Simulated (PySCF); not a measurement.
# [PH2]− (phosphanide): levels of theory compared

We compute a comparison of 6 runs (PBE/6-31G*, r2SCAN/6-31G*, MP2/6-31G*, CCSDTQ/6-31G*, QCISD(T)/6-31G*, CCSD(T)/6-31G*) of [PH2]− (phosphanide). The job is set up through a Python script.

The calculation is run with PySCF 2.14.0.

2 further runs of the same task are left out: 2 set aside as unsound or not needed.

## (1) The system as given

The species is [PH2]− (3 atoms), meant as a singlet with charge -1. As SMILES, `[PH2-]`. The P1–H3 distance was set to 2.018 Å, away from the relaxed value. At this shape a bond of the SMILES string is far longer than usual.

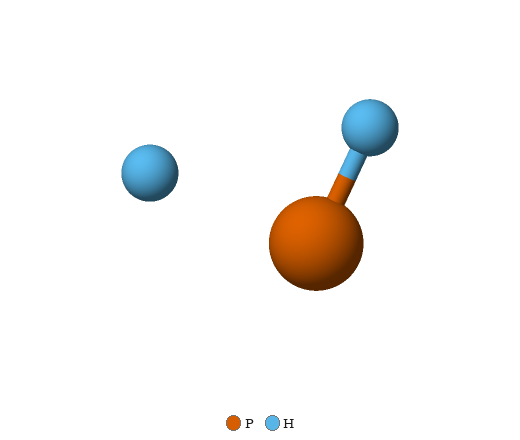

Viewed from a chosen angle; phosphorus orange, hydrogen blue.

## (2) A single-point energy at PBE/6-31G(d) (spherical functions) (run 1)

job.py

```python
from pyscf import gto, dft

molecule = gto.Mole()
molecule.atom = [
    ('P', (1.050656, -0.092036, 0.572680)),
    ('H', (0.657326, 1.191764, 0.492760)),
    ('H', (-0.604500, -0.696650, -0.410180)),
]
molecule.charge = -1
molecule.verbose = 4
molecule.basis = '6-31g*'
molecule.max_memory = 1860
molecule.spin = 0
molecule.build()

mf = dft.RKS(molecule, xc='pbe')
mf.conv_tol = 1e-10
mf.grids.level = 5
mf.kernel()
if not mf.converged:
    mf = mf.newton().run(mf.mo_coeff, mf.mo_occ)

e_tot = mf.e_tot
print(f'total energy: {e_tot:.8f} hartree')
```

The run is started by

```
OMP_NUM_THREADS=1 python job.py
```

Log:

```text
PySCF version 2.14.0

[INPUT] num. atoms = 3
[INPUT] num. electrons = 18
[INPUT] charge = -1
[INPUT] spin (= nelec alpha-beta = 2S) = 0
[INPUT] symmetry False subgroup None
[INPUT] Mole.unit = angstrom
[INPUT] Symbol           X                Y                Z      unit          X                Y                Z       unit  Magmom
[INPUT]  1 P      1.050656000000  -0.092036000000   0.572680000000 AA    1.985452091131  -0.173922833600   1.082208357016 Bohr   0.0
[INPUT]  2 H      0.657326000000   1.191764000000   0.492760000000 AA    1.242166114556   2.252107565116   0.931181445141 Bohr   0.0
[INPUT]  3 H     -0.604500000000  -0.696650000000  -0.410180000000 AA   -1.142339442300  -1.316477704678  -0.775127861774 Bohr   0.0

nuclear repulsion = 10.051782350724
number of shells = 12
number of NR pGTOs = 59
number of NR cGTOs = 22
basis = 6-31g*
ecp = {}

******** <class 'pyscf.dft.rks.RKS'> ********
method = RKS
initial guess = minao
damping factor = 0
level_shift factor = 0
DIIS = <class 'pyscf.scf.diis.CDIIS'>
diis_start_cycle = 1
diis_space = 8
diis_damp = 0
SCF conv_tol = 1e-10
SCF conv_tol_grad = None
SCF max_cycles = 50
direct_scf = True
direct_scf_tol = 1e-13
XC library pyscf.dft.libxc version 7.0.0
    S. Lehtola, C. Steigemann, M. J.T. Oliveira, and M. A.L. Marques.,  SoftwareX 7, 1–5 (2018)
XC functionals = pbe
    J. P. Perdew, K. Burke, and M. Ernzerhof.,  Phys. Rev. Lett. 77, 3865 (1996)
    J. P. Perdew, K. Burke, and M. Ernzerhof.,  Phys. Rev. Lett. 78, 1396 (1997)
    J. P. Perdew, K. Burke, and M. Ernzerhof.,  Phys. Rev. Lett. 77, 3865 (1996)
    J. P. Perdew, K. Burke, and M. Ernzerhof.,  Phys. Rev. Lett. 78, 1396 (1997)
radial grids:
    Treutler-Ahlrichs [JCP 102, 346 (1995); DOI:10.1063/1.469408] (M4) radial grids

becke partition: Becke, JCP 88, 2547 (1988); DOI:10.1063/1.454033
pruning grids: <function nwchem_prune>
grids dens level: 5
symmetrized grids: False
atomic radii adjust function: <function treutler_atomic_radii_adjust>
small_rho_cutoff = 0
Set gradient conv threshold to 1e-05
Initial guess from minao.
tot grids = 90672
init E= -342.100466538613
  HOMO = -0.205127758792496  LUMO = -0.0965614983228249  gap/eV = 2.95424
cycle= 1 E= -342.227573280895  delta_E= -0.127  |g|= 0.355  |ddm|= 1.47
  HOMO = 0.18315689614883  LUMO = 0.224845151670064  gap/eV = 1.13440
cycle= 2 E= -342.14227132383  delta_E= 0.0853  |g|= 0.52  |ddm|= 1.65
  HOMO = 0.0997378529933379  LUMO = 0.176927825261214  gap/eV = 2.10045
cycle= 3 E= -342.28500561008  delta_E= -0.143  |g|= 0.0742  |ddm|=  1.1
  HOMO = 0.095505589321242  LUMO = 0.164206653920691  gap/eV = 1.86945
cycle= 4 E= -342.288084330197  delta_E= -0.00308  |g|= 0.0314  |ddm|= 0.205
  HOMO = 0.0955818784929323  LUMO = 0.165949103615929  gap/eV = 1.91479
cycle= 5 E= -342.288657491606  delta_E= -0.000573  |g|= 0.00433  |ddm|= 0.062
  HOMO = 0.0956986963621289  LUMO = 0.166313371350062  gap/eV = 1.92152
cycle= 6 E= -342.288666976503  delta_E= -9.48e-06  |g|= 0.000549  |ddm|= 0.00997
  HOMO = 0.0957134563239681  LUMO = 0.166329649199795  gap/eV = 1.92156
cycle= 7 E= -342.288667097139  delta_E= -1.21e-07  |g|= 0.000116  |ddm|= 0.00138
  HOMO = 0.0957163850862515  LUMO = 0.166319153409989  gap/eV = 1.92120
cycle= 8 E= -342.288667103458  delta_E= -6.32e-09  |g|= 2e-05  |ddm|= 0.000246
  HOMO = 0.0957160028950075  LUMO = 0.166320518170119  gap/eV = 1.92125
cycle= 9 E= -342.288667103677  delta_E= -2.18e-10  |g|= 1.15e-06  |ddm|= 3.81e-05
  HOMO = 0.0957159523269453  LUMO = 0.16632044602867  gap/eV = 1.92125
cycle= 10 E= -342.288667103677  delta_E= -6.82e-13  |g|= 1.43e-07  |ddm|= 1.75e-06
  HOMO = 0.095715987784708  LUMO = 0.166320439928359  gap/eV = 1.92125
Extra cycle  E= -342.288667103676  delta_E= 7.96e-13  |g|= 3.32e-07  |ddm|= 8.3e-07
converged SCF energy = -342.288667103676
total energy: -342.28866710 hartree
```

Run time: 1.6 s. Hardware: 1 thread of Arm Neoverse V2, shared host; peak memory 0.18 GiB.

## (3) The energy at r2SCAN/6-31G(d) (spherical functions) (run 2)

job.py

```python
from pyscf import gto, dft

molecule = gto.M(
    atom='''
P    1.050656  -0.092036   0.572680
H    0.657326   1.191764   0.492760
H   -0.604500  -0.696650  -0.410180
''',
    spin=0,
    verbose=4,
    charge=-1,
    max_memory=1860,
    basis='6-31g*',
)

calc0 = dft.RKS(molecule, xc='r2scan')
calc0.grids.level = 5
calc0.conv_tol = 1e-10
calc0.kernel()
if not calc0.converged:
    calc0 = calc0.newton().run(calc0.mo_coeff, calc0.mo_occ)

etot = calc0.e_tot
print('Final energy', etot)
```

The run is started by

```
OMP_NUM_THREADS=1 python job.py
```

Log:

```text
PySCF version 2.14.0

[INPUT] num. atoms = 3
[INPUT] num. electrons = 18
[INPUT] charge = -1
[INPUT] spin (= nelec alpha-beta = 2S) = 0
[INPUT] symmetry False subgroup None
[INPUT] Mole.unit = angstrom
[INPUT] Symbol           X                Y                Z      unit          X                Y                Z       unit  Magmom
[INPUT]  1 P      1.050656000000  -0.092036000000   0.572680000000 AA    1.985452091131  -0.173922833600   1.082208357016 Bohr   0.0
[INPUT]  2 H      0.657326000000   1.191764000000   0.492760000000 AA    1.242166114556   2.252107565116   0.931181445141 Bohr   0.0
[INPUT]  3 H     -0.604500000000  -0.696650000000  -0.410180000000 AA   -1.142339442300  -1.316477704678  -0.775127861774 Bohr   0.0

nuclear repulsion = 10.051782350724
number of shells = 12
number of NR pGTOs = 59
number of NR cGTOs = 22
basis = 6-31g*
ecp = {}

******** <class 'pyscf.dft.rks.RKS'> ********
method = RKS
initial guess = minao
damping factor = 0
level_shift factor = 0
DIIS = <class 'pyscf.scf.diis.CDIIS'>
diis_start_cycle = 1
diis_space = 8
diis_damp = 0
SCF conv_tol = 1e-10
SCF conv_tol_grad = None
SCF max_cycles = 50
direct_scf = True
direct_scf_tol = 1e-13
XC library pyscf.dft.libxc version 7.0.0
    S. Lehtola, C. Steigemann, M. J.T. Oliveira, and M. A.L. Marques.,  SoftwareX 7, 1–5 (2018)
XC functionals = r2scan
    J. W. Furness, A. D. Kaplan, J. Ning, J. P. Perdew, and J. Sun.,  J. Phys. Chem. Lett. 11, 8208-8215 (2020)
    J. W. Furness, A. D. Kaplan, J. Ning, J. P. Perdew, and J. Sun.,  J. Phys. Chem. Lett. 11, 9248-9248 (2020)
    J. W. Furness, A. D. Kaplan, J. Ning, J. P. Perdew, and J. Sun.,  J. Phys. Chem. Lett. 11, 8208-8215 (2020)
    J. W. Furness, A. D. Kaplan, J. Ning, J. P. Perdew, and J. Sun.,  J. Phys. Chem. Lett. 11, 9248-9248 (2020)
radial grids:
    Treutler-Ahlrichs [JCP 102, 346 (1995); DOI:10.1063/1.469408] (M4) radial grids

becke partition: Becke, JCP 88, 2547 (1988); DOI:10.1063/1.454033
pruning grids: <function nwchem_prune>
grids dens level: 5
symmetrized grids: False
atomic radii adjust function: <function treutler_atomic_radii_adjust>
small_rho_cutoff = 0
Set gradient conv threshold to 1e-05
Initial guess from minao.
tot grids = 90672
init E= -342.216366336014
  HOMO = -0.209412110591169  LUMO = -0.094702239644854  gap/eV = 3.12141
cycle= 1 E= -342.36967672151  delta_E= -0.153  |g|= 0.334  |ddm|= 1.47
  HOMO = 0.16918696593785  LUMO = 0.224278126998117  gap/eV = 1.49911
cycle= 2 E= -342.319884477442  delta_E= 0.0498  |g|= 0.442  |ddm|= 1.45
  HOMO = 0.0898765060750726  LUMO = 0.179606788843747  gap/eV = 2.44169
cycle= 3 E= -342.42177112598  delta_E= -0.102  |g|= 0.0607  |ddm|= 0.925
  HOMO = 0.085694130154705  LUMO = 0.167069457288063  gap/eV = 2.21434
cycle= 4 E= -342.42389899324  delta_E= -0.00213  |g|= 0.024  |ddm|= 0.164
  HOMO = 0.0853180466448569  LUMO = 0.168002102665587  gap/eV = 2.24995
cycle= 5 E= -342.424231177918  delta_E= -0.000332  |g|= 0.00317  |ddm|= 0.0462
  HOMO = 0.0853592349423782  LUMO = 0.168265364564684  gap/eV = 2.25599
cycle= 6 E= -342.424236336666  delta_E= -5.16e-06  |g|= 0.000334  |ddm|= 0.00656
  HOMO = 0.0853534644565166  LUMO = 0.168290017115426  gap/eV = 2.25682
cycle= 7 E= -342.424236391094  delta_E= -5.44e-08  |g|= 7.5e-05  |ddm|= 0.000873
  HOMO = 0.0853535432272812  LUMO = 0.168280901569634  gap/eV = 2.25657
cycle= 8 E= -342.424236393706  delta_E= -2.61e-09  |g|= 1.07e-05  |ddm|= 0.000158
  HOMO = 0.0853528044855447  LUMO = 0.16828130009065  gap/eV = 2.25660
cycle= 9 E= -342.424236393775  delta_E= -6.88e-11  |g|= 6.07e-07  |ddm|= 1.88e-05
  HOMO = 0.0853525830971082  LUMO = 0.168281216069732  gap/eV = 2.25660
Extra cycle  E= -342.424236393775  delta_E= 3.41e-13  |g|= 8.72e-07  |ddm|= 2.28e-06
converged SCF energy = -342.424236393775
Final energy -342.4242363937748
```

It took 2.2 s on 1 thread of Arm Neoverse V2, shared host; peak memory 0.19 GiB.

Runs 3 to 4 aren't shown in full; the table further down has their settings and results.

## (4) The energy at QCISD(T)/6-31G(d) (spherical functions) (run 5)

input.py

```python
from pyscf import gto, cc

system = gto.Mole()
system.atom = [
    ('P', (1.050656, -0.092036, 0.572680)),
    ('H', (0.657326, 1.191764, 0.492760)),
    ('H', (-0.604500, -0.696650, -0.410180)),
]
system.basis = '6-31g*'
system.spin = 0
system.charge = -1
system.verbose = 3
system.max_memory = 1860
system.build()

mf = system.RHF()
mf.conv_tol = 1e-10
mf.kernel()
if not mf.converged:
    mf = mf.newton().run(mf.mo_coeff, mf.mo_occ)

mycc = cc.QCISD(mf, frozen=5)
mycc.kernel()
e_t = mycc.qcisd_t()
etot = mycc.e_tot + e_t
print(f'total energy: {etot:.8f} hartree')
```

The run is started by

```
OMP_NUM_THREADS=1 python input.py
```

Log:

```text
converged SCF energy = -341.77938840115
E(QCISD) = -341.9128757559091  E_corr = -0.1334873547595137
QCISD(T) correction = -0.00338026819329956
total energy: -341.91625602 hartree
```

Run time: 0.72 s. Hardware: 1 thread of Arm Neoverse V2, shared host; peak memory 0.12 GiB.

## (5) A single-point energy at CCSD(T)/6-31G(d) (spherical functions) (run 6)

run.py

```python
from pyscf import gto, cc

system = gto.Mole()
system.atom = '''
P      1.985452    -0.173923     1.082208
H      1.242166     2.252108     0.931181
H     -1.142339    -1.316478    -0.775128
'''
system.max_memory = 1860
system.unit = 'bohr'
system.basis = '6-31g*'
system.charge = -1
system.verbose = 3
system.build()

calc0 = system.RHF()
calc0.conv_tol = 1e-10
calc0.kernel()
if not calc0.converged:
    calc0 = calc0.newton().run(calc0.mo_coeff, calc0.mo_occ)

mycc = cc.CCSD(calc0, frozen=5)
mycc.kernel()
e_t = mycc.ccsd_t()
e_final = mycc.e_tot + e_t
print('E = %.10f Eh' % e_final)
```

The run is started by

```
OMP_NUM_THREADS=1 python run.py
```

Log:

```text
converged SCF energy = -341.779388455293
E(CCSD) = -341.9122958172651  E_corr = -0.1329073619720051
CCSD(T) correction = -0.00379885013659247
E = -341.9160946674 Eh
```

It took 0.72 s on 1 thread of Arm Neoverse V2, shared host; peak memory 0.12 GiB.

## (6) All runs side by side

```tsv
run	level	integration grid	frozen core orbitals	energy (Eh)	HOMO energy (eV)	LUMO energy (eV)	HOMO–LUMO gap (eV)	wall time
1	PBE/6-31G* (spherical functions)	5	–	-342.288667	2.60	4.53	1.92	1.6 s
2	r2SCAN/6-31G* (spherical functions)	5	–	-342.424236	2.32	4.58	2.26	2.2 s
3	MP2/6-31G* (spherical functions)	–	5	-341.883697	-1.09	8.74	9.83	0.64 s
4	CCSDTQ/6-31G* (spherical functions)	–	5	-341.916911	-1.09	8.74	9.83	2.3 min
5	QCISD(T)/6-31G* (spherical functions)	–	5	-341.916256	-1.09	8.74	9.83	0.72 s
6	CCSD(T)/6-31G* (spherical functions)	–	5	-341.916095	-1.09	8.74	9.83	0.72 s
```

## (7) What came out

```
                                                    quantity          value
                                         run 6: total energy  -341.91609 Eh
                  run 6: HOMO energy (Hartree–Fock orbitals)       -1.09 eV
                  run 6: LUMO energy (Hartree–Fock orbitals)        8.74 eV
run 6: HOMO–LUMO gap (to an unbound level, set by the basis)        9.83 eV
          run 6: correlation energy (5 core orbitals frozen)     -136.7 mEh
                                       run 6: (T) correction      -3.80 mEh
                                        run 6: T1 diagnostic          0.021
```

In words: Totals of different functionals can't be ranked against each other. In runs 1, 2 the HOMO lies above zero, so the outermost electron may be held by the basis alone. All runs together took 2.4 min, the longest 2.3 min.
